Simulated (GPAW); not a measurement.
## Optical response of BaZrO3

Wanted: where BaZrO3 starts to absorb, how strongly, and its refractive index.

Program: GPAW 26.7.0. Level of theory: DFT, LDA, plane-wave PAW (GPAW data sets), scalar-relativistic, RPA, optical limit. Results are calculated unless marked as measured.

**1. Starting point**

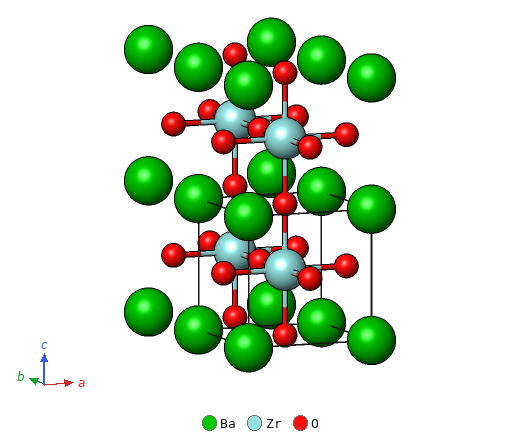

Start, viewed slightly off an axis; barium green, zirconium light teal, oxygen red. 1×2×2 cells are drawn. Some periodic images of atoms are drawn too.

As a file:

```cif
data_structure
_symmetry_space_group_name_H-M 'Pm-3m'
_symmetry_Int_Tables_number 221
_cell_length_a 4.1913
_cell_length_b 4.1913
_cell_length_c 4.1913
_cell_angle_alpha 90.000
_cell_angle_beta 90.000
_cell_angle_gamma 90.000
_cell_volume 73.63
loop_
_atom_site_label
_atom_site_type_symbol
_atom_site_symmetry_multiplicity
_atom_site_Wyckoff_symbol
_atom_site_fract_x
_atom_site_fract_y
_atom_site_fract_z
_atom_site_occupancy
Ba1 Ba 1 a 0.00000 0.00000 0.00000 1
Zr1 Zr 1 b 0.50000 0.50000 0.50000 1
O1 O 3 c 0.50000 0.50000 0.00000 1
```

**2. Ground state**

First the ground state: is it a metal or has it a gap?

This step: DFT, LDA, plane-wave PAW (GPAW data sets), scalar-relativistic, ground state (GPAW 26.7.0).

File gs.py:

```python
from ase import Atoms
from ase.dft.bandgap import bandgap
from gpaw import GPAW, PW, FermiDirac

atoms = Atoms(['Ba', 'Zr', 'O', 'O', 'O'],
              cell=[[4.191340000000, 0.000000000000, 0.000000000000],
                    [0.000000000000, 4.191340000000, 0.000000000000],
                    [0.000000000000, 0.000000000000, 4.191340000000]],
              scaled_positions=[[0.000000000000, 0.000000000000, 0.000000000000],
                                [0.500000000000, 0.500000000000, 0.500000000000],
                                [0.500000000000, 0.500000000000, 0.000000000000],
                                [0.500000000000, 0.000000000000, 0.500000000000],
                                [0.000000000000, 0.500000000000, 0.500000000000]],
              pbc=[True, True, True])
atoms.calc = GPAW(mode=PW(400), xc='LDA', kpts={'size': (5, 5, 5), 'gamma': True},
                  occupations=FermiDirac(0.05), maxiter=150, txt='gs.txt')
print('energy (eV)', atoms.get_potential_energy())
print('Fermi level (eV)', atoms.calc.get_fermi_level())
print('valence electrons', atoms.calc.get_number_of_electrons())
print('gap (eV)', bandgap(atoms.calc, output=None)[0])
print('direct gap (eV)', bandgap(atoms.calc, direct=True, output=None)[0])
atoms.calc.write('gs.gpw')
```

Launch:

```console
$ OMP_NUM_THREADS=1 python gs.py
```

Numbers of over 12 decimals in the logs are rounded to 6 here.

The log of the run:

```text
__  _  _
 | _ |_)|_||  |
 |__||  | ||/\| - 26.7.0

Versions:
  Python: 3.12.14
  ASE:    3.29.0
  Numpy:  2.5.5
  Scipy:  1.18.1
  Libxc:  7.0.0

Input parameters:
  mode=PW(ecut=400.0),
  kpts=MonkhorstPack(size=(5, 5, 5), gamma=True),
  maxiter=150,
  occupations=Occupations(name='fermi-dirac', width=0.05, fixmagmom=False),
  xc=XC(name='LDA')

Diagonalizing LCAO Hamiltonian
Converting LCAO to pw mode
    .---------.
   /|         |
  / |         |
 *  |         |
 | O|  Zr     |
 |  .---------.
 | /  OO     /
 |/         /
 Ba--------*

Atoms  # Å, Bohr magnetons
|   | symbol |        x |        y |        z |    initial magnetic moments |
| 0 |     Ba | 0.000000 | 0.000000 | 0.000000 | ( 0.0000,  0.0000,  0.0000) |
| 1 |     Zr | 2.095670 | 2.095670 | 2.095670 | ( 0.0000,  0.0000,  0.0000) |
| 2 |      O | 2.095670 | 2.095670 | 0.000000 | ( 0.0000,  0.0000,  0.0000) |
| 3 |      O | 2.095670 | 0.000000 | 2.095670 | ( 0.0000,  0.0000,  0.0000) |
| 4 |      O | 0.000000 | 2.095670 | 2.095670 | ( 0.0000,  0.0000,  0.0000) |

Unit cell  # Å
| periodic |        x |        y |        z |  lengths |    angles |
|      yes | 4.191340 | 0.000000 | 0.000000 | 4.191340 | 90.000000 |
|      yes | 0.000000 | 4.191340 | 0.000000 | 4.191340 | 90.000000 |
|      yes | 0.000000 | 0.000000 | 4.191340 | 4.191340 | 90.000000 |

Number of symmetries: 48
Symmetry operations  # r_c * U_cc + t_c -> r_c
|    | kind |            matrix            |
|  0 |  E   |  1, 0, 0,  0, 1, 0,  0, 0, 1 |
|  1 |  σ   |  1, 0, 0,  0, 1, 0,  0, 0,-1 |
|  2 |  σ   |  1, 0, 0,  0, 0, 1,  0, 1, 0 |
|  3 |  C4  |  1, 0, 0,  0, 0, 1,  0,-1, 0 |
|  4 |  C4  |  1, 0, 0,  0, 0,-1,  0, 1, 0 |
|  5 |  σ   |  1, 0, 0,  0, 0,-1,  0,-1, 0 |
|  6 |  σ   |  1, 0, 0,  0,-1, 0,  0, 0, 1 |
|  7 |  C2  |  1, 0, 0,  0,-1, 0,  0, 0,-1 |
|  8 |  σ   |  0, 1, 0,  1, 0, 0,  0, 0, 1 |
|  9 |  C2  |  0, 1, 0,  1, 0, 0,  0, 0,-1 |
| 10 |  C3  |  0, 1, 0,  0, 0, 1,  1, 0, 0 |
| 11 |  S6  |  0, 1, 0,  0, 0, 1, -1, 0, 0 |
| 12 |  S6  |  0, 1, 0,  0, 0,-1,  1, 0, 0 |
| 13 |  C3  |  0, 1, 0,  0, 0,-1, -1, 0, 0 |
| 14 |  C4  |  0, 1, 0, -1, 0, 0,  0, 0, 1 |
| 15 |  S4  |  0, 1, 0, -1, 0, 0,  0, 0,-1 |
| 16 |  C3  |  0, 0, 1,  1, 0, 0,  0, 1, 0 |
| 17 |  S6  |  0, 0, 1,  1, 0, 0,  0,-1, 0 |
| 18 |  σ   |  0, 0, 1,  0, 1, 0,  1, 0, 0 |
| 19 |  C4  |  0, 0, 1,  0, 1, 0, -1, 0, 0 |
| 20 |  C2  |  0, 0, 1,  0,-1, 0,  1, 0, 0 |
| 21 |  S4  |  0, 0, 1,  0,-1, 0, -1, 0, 0 |
| 22 |  S6  |  0, 0, 1, -1, 0, 0,  0, 1, 0 |
| 23 |  C3  |  0, 0, 1, -1, 0, 0,  0,-1, 0 |
| 24 |  S6  |  0, 0,-1,  1, 0, 0,  0, 1, 0 |
| 25 |  C3  |  0, 0,-1,  1, 0, 0,  0,-1, 0 |
| 26 |  C4  |  0, 0,-1,  0, 1, 0,  1, 0, 0 |
| 27 |  σ   |  0, 0,-1,  0, 1, 0, -1, 0, 0 |
| 28 |  S4  |  0, 0,-1,  0,-1, 0,  1, 0, 0 |
| 29 |  C2  |  0, 0,-1,  0,-1, 0, -1, 0, 0 |
| 30 |  C3  |  0, 0,-1, -1, 0, 0,  0, 1, 0 |
| 31 |  S6  |  0, 0,-1, -1, 0, 0,  0,-1, 0 |
| 32 |  C4  |  0,-1, 0,  1, 0, 0,  0, 0, 1 |
| 33 |  S4  |  0,-1, 0,  1, 0, 0,  0, 0,-1 |
| 34 |  S6  |  0,-1, 0,  0, 0, 1,  1, 0, 0 |
| 35 |  C3  |  0,-1, 0,  0, 0, 1, -1, 0, 0 |
| 36 |  C3  |  0,-1, 0,  0, 0,-1,  1, 0, 0 |
| 37 |  S6  |  0,-1, 0,  0, 0,-1, -1, 0, 0 |
| 38 |  σ   |  0,-1, 0, -1, 0, 0,  0, 0, 1 |
| 39 |  C2  |  0,-1, 0, -1, 0, 0,  0, 0,-1 |
| 40 |  σ   | -1, 0, 0,  0, 1, 0,  0, 0, 1 |
| 41 |  C2  | -1, 0, 0,  0, 1, 0,  0, 0,-1 |
| 42 |  C2  | -1, 0, 0,  0, 0, 1,  0, 1, 0 |
| 43 |  S4  | -1, 0, 0,  0, 0, 1,  0,-1, 0 |
| 44 |  S4  | -1, 0, 0,  0, 0,-1,  0, 1, 0 |
| 45 |  C2  | -1, 0, 0,  0, 0,-1,  0,-1, 0 |
| 46 |  C2  | -1, 0, 0,  0,-1, 0,  0, 0, 1 |
| 47 |  i   | -1, 0, 0,  0,-1, 0,  0, 0,-1 |

BZ-sampling:
  Number of BZ points: 125
  Number of IBZ points: 10

  Monkhorst-Pack size: [5, 5, 5]
  Monkhorst-Pack shift: [0, 0, 0]

K-points  # in reciprocal-cell coordinates
|   |                                coordinates |     weight |
| 0 | (  0.00000000,   0.00000000,   0.00000000) | 0.00800000 |
| 1 | (  0.20000000,   0.00000000,   0.00000000) | 0.04800000 |
| 2 | (  0.20000000,   0.20000000,   0.00000000) | 0.09600000 |
| 3 | (  0.20000000,   0.20000000,   0.20000000) | 0.06400000 |
| 4 | (  0.40000000,   0.00000000,   0.00000000) | 0.04800000 |
| 5 | (  0.40000000,   0.20000000,   0.00000000) | 0.19200000 |
| 6 | (  0.40000000,   0.20000000,   0.20000000) | 0.19200000 |
| 7 | (  0.40000000,   0.40000000,   0.00000000) | 0.09600000 |
| 8 | (  0.40000000,   0.40000000,   0.20000000) | 0.19200000 |
| 9 | (  0.40000000,   0.40000000,   0.40000000) | 0.06400000 |

Plane wave coefficients: 1357
Cutoff: 400.0 eV

Spin-components: 1 (collinear spins)
Bands:           28
Projectors:      27
Spin-degeneracy: 2
Datatype:        complex128

Parallelization:
  kpt:    1
  domain: 1
  band:   1

Density:
  Valence electrons: 40.0
  Components: 1
  Grid points: [20 20 20]
  Charge: 0.0  # |e|

Potential:
  Grid points: [20 20 20]

species:
  Ba:
    name:    Barium
    id:
    Z:       56.0
    valence: 10
    core:    46
    charge:  0.0  # [|e|]
    compensation charges:
      type: gauss
      rc: 0.37  # [Å]
      lmax: 2
    cutoffs:
      filter: 2.06  # [Å]
      core: 2.33  # [Å]
    projectors
    | kind |    occ | energy [eV] | rcut [Å] |
    |   5s |  2.000 |     -33.774 |    1.164 |
    |   6s |  2.000 |      -3.346 |    1.164 |
    |   5p |  6.000 |     -18.813 |    1.164 |
    |    p |        |       0.000 |    1.164 |
    |    d |        |       0.000 |    1.164 |
    |    d |        |      27.211 |    1.164 |

    Using partial waves for Ba as LCAO basis

  Zr:
    name:    Zirconium
    id:
    Z:       40.0
    valence: 12
    core:    28
    charge:  0.0  # [|e|]
    compensation charges:
      type: gauss
      rc: 0.40  # [Å]
      lmax: 2
    cutoffs:
      filter: 2.39  # [Å]
      core: 1.59  # [Å]
    projectors
    | kind |    occ | energy [eV] | rcut [Å] |
    |   4s |  2.000 |     -54.491 |    1.323 |
    |   5s |  2.000 |      -4.587 |    1.323 |
    |   4p |  6.000 |     -32.510 |    1.334 |
    |   5p |  0.000 |      -1.548 |    1.334 |
    |   4d |  2.000 |      -3.736 |    1.244 |
    |    d |        |      23.475 |    1.244 |

    Using partial waves for Zr as LCAO basis

  O:
    name:    Oxygen
    id:
    Z:       8.0
    valence: 6
    core:    2
    charge:  0.0  # [|e|]
    compensation charges:
      type: gauss
      rc: 0.21  # [Å]
      lmax: 2
    cutoffs:
      filter: 1.17  # [Å]
      core: 0.83  # [Å]
    projectors
    | kind |    occ | energy [eV] | rcut [Å] |
    |   2s |  2.000 |     -23.752 |    0.688 |
    |   2p |  4.000 |      -9.195 |    0.598 |
    |    s |        |       3.459 |    0.688 |
    |    p |        |      18.016 |    0.598 |
    |    d |        |       0.000 |    0.619 |

    Using partial waves for O as LCAO basis

Reference energy: -324978.060453  # eV

eigensolver:
  PPCG
  Converge bands: occupied
  niter=2

density mixing:
  MSR1-Mixer
  Pratt-step length: 0.05
  Maximum mixing coefficient: 0.75
  Old densities: 10
  SVD Regularization: 0.005
  Good broyden scale: 1.0
  Trust region scale: 1.0
  Backstep threshold: 4.0
  History deletion threshold: 6.0
  Fourier metric: weight=20.0, sigma=0.015

occupation numbers:
  Fermi-Dirac:
    width: 0.0500  # eV

poisson solver:
  ecut: 3200.0  # eV

xc functional:
  name: None

convergence criteria:
- Maximum [total energy] change in last 3 cyles: 0.0005 eV / valence electron
- Maximum integral of absolute [dens]ity change: 0.0001 electrons / valence electron
- Maximum integral of absolute [eigenst]ate change: 4e-08 eV^2 / valence electron
maximum number of iterations: 150

SCF iterations
|iter     |      energy | eigst |  dens |
|iter:   1||  -43.287493 | -0.02 |       |
|iter:   2||  -42.334073 | -1.51 | -0.92 |
|iter:   3||  -39.857503 | -0.48 | -0.98 |
|iter:   4||  -39.777610 | -1.97 | -1.49 |
|iter:   5||  -39.751128 | -2.96 | -1.75 |
|iter:   6||  -39.751046 | -4.39 | -2.69 |
|iter:   7||  -39.751060c| -5.56 | -3.22 |
|iter:   8||  -39.751062c| -6.89 | -3.75 |
|iter:   9||  -39.751062c| -7.58c| -4.55c|

Converged in 9 steps
SCF loop duration: 4.897 s (0.544 s/step)
Energy contributions relative to reference atoms: (reference = -324978.060453)

Energy contributions:
  Kinetic:           7.147080
  Coulomb:          -6.382199
  Zero:             -0.421672
  External:          0.000000
  Xc:              -40.094270
  Entropy:          -0.000000
  Spinorbit:         0.000000
  ----------------------------
  Free energy:     -39.751062
  Extrapolated:    -39.751062

dipole moment: (-37.131405, -37.131405, -37.131405)  # |e|*Ang

Fermi level: 7.877
Eigenvalues  # (at kpt = [0.000, 0.000, 0.000])
| band index |      eig [eV] | occ [0-2] |
|          0 |       -39.945 |     2.000 |
|        ... |               |           |
|         12 |         5.358 |     2.000 |
|         13 |         5.358 |     2.000 |
|         14 |         5.868 |     2.000 |
|         15 |         5.868 |     2.000 |
|         16 |         5.868 |     2.000 |
|         17 |         6.657 |     2.000 |
|         18 |         6.657 |     2.000 |
|         19 |         6.657 |     2.000 |
|         20 |         9.945 |     0.000 |
|         21 |         9.945 |     0.000 |
|         22 |         9.945 |     0.000 |
|         23 |        11.399 |     0.000 |
|         24 |        11.399 |     0.000 |
|         25 |        12.497 |     0.000 |
|         26 |        14.313 |     0.000 |
|         27 |        14.313 |     0.000 |

Gap: 3.175 eV
Transition (v -> c):
  (s=0, k=9, n=19, [0.40, 0.40, 0.40]) -> (s=0, k=0, n=20, [0.00, 0.00, 0.00])
Direct/indirect transitions are different
Direct gap: 3.288 eV
Transition at: (s=0, k=0, n=19, [0.00, 0.00, 0.00])

--- standard output ---
energy (eV) -39.751062
Fermi level (eV) 7.876806
valence electrons 40.0
gap (eV) 3.175129
direct gap (eV) 3.287723
```

It took 6.8 s on 1 thread of Arm Neoverse V1, shared host; peak memory 0.15 GiB.

Numbers from this step:

* energy: -39.75 eV
* Fermi energy: 7.877 eV
* gap on the k-mesh: 3.175 eV
* direct gap on the mesh: 3.288 eV
* electrons: 40

There is a gap, 3.18 eV on this mesh (points off the mesh can give less), so no carriers' term is needed.

**3. Bands for the response**

The response needs many more empty bands than the density does.

This step: DFT, LDA, plane-wave PAW (GPAW data sets), scalar-relativistic, bands at fixed density (GPAW 26.7.0).

File nscf.py:

```python
from ase.dft.bandgap import bandgap
from gpaw import GPAW, FermiDirac

calc = GPAW('gs.gpw').fixed_density(kpts={'size': (8, 8, 8), 'gamma': True}, nbands=52, convergence={'bands': 46},
                                    occupations=FermiDirac(0.001), txt='nscf.txt')
print('gap (eV)', bandgap(calc, output=None)[0])
print('direct gap (eV)', bandgap(calc, direct=True, output=None)[0])
print('top band over the Fermi level (eV)', min(calc.get_eigenvalues(kpt=k)[45] for k in range(len(calc.get_ibz_k_points()))) - calc.get_fermi_level())
calc.write('full.gpw', mode='all')
```

Launch:

```console
$ OMP_NUM_THREADS=1 python nscf.py
```

The log of the run:

```text
Diagonalizing LCAO Hamiltonian
Converting LCAO to pw mode
convergence criteria:
- Maximum integral of absolute [eigenst]ate change: 4e-08 eV^2 / valence electron
maximum number of iterations: 150

SCF iterations
|iter     |      energy | eigst |  dens |
|iter:   1||             | +2.98 |       |
|iter:   2||             | +1.89 |       |
|iter:   3||             | +0.95 |       |
|iter:   4||             | -0.20 |       |
|iter:   5||             | -1.14 |       |
|iter:   6||             | -2.29 |       |
|iter:   7||             | -3.25 |       |
|iter:   8||             | -4.31 |       |
|iter:   9||             | -5.16 |       |
|iter:  10||             | -6.08 |       |
|iter:  11||             | -6.76 |       |
|iter:  12||             | -7.40 |       |
|iter:  13||             | -7.90c|       |
SCF steps: 13
  __  _  _
 | _ |_)|_||  |
 |__||  | ||/\| - 26.7.0

Versions:
  Python: 3.12.14
  ASE:    3.29.0
  Numpy:  2.5.5
  Scipy:  1.18.1
  Libxc:  7.0.0

Input parameters:
  mode=PW(ecut=400.0),
  convergence={'bands': 46},
  gpts=array([20, 20, 20]),
  kpts=MonkhorstPack(size=(8, 8, 8), gamma=True),
  maxiter=150,
  nbands=52,
  occupations=Occupations(name='fermi-dirac', width=0.001, fixmagmom=False),
  parallel={},
  xc=XC(name='LDA')

--- standard output ---
gap (eV) 3.044983
direct gap (eV) 3.287723
top band over the Fermi level (eV) 20.897396
```

It took 42 s on 1 thread; peak memory 0.2 GiB.

Read-outs, printed or worked out from the files:

```
gap on the k-mesh : 3.045 eV
```

[end of part 1 of 2]

[Machine, clock and banner lines and Python warnings are left out of the logs.]

[Logs are printed without paths, hosts, clocks, repeated set-up lines and the standing remarks that a program may print on its own settings, such as how far it seeks lower states.]

[Hosts, paths, dates, database ids (printed as entryN), source tags and the programs' standing remarks are cut or masked in the printed files.]
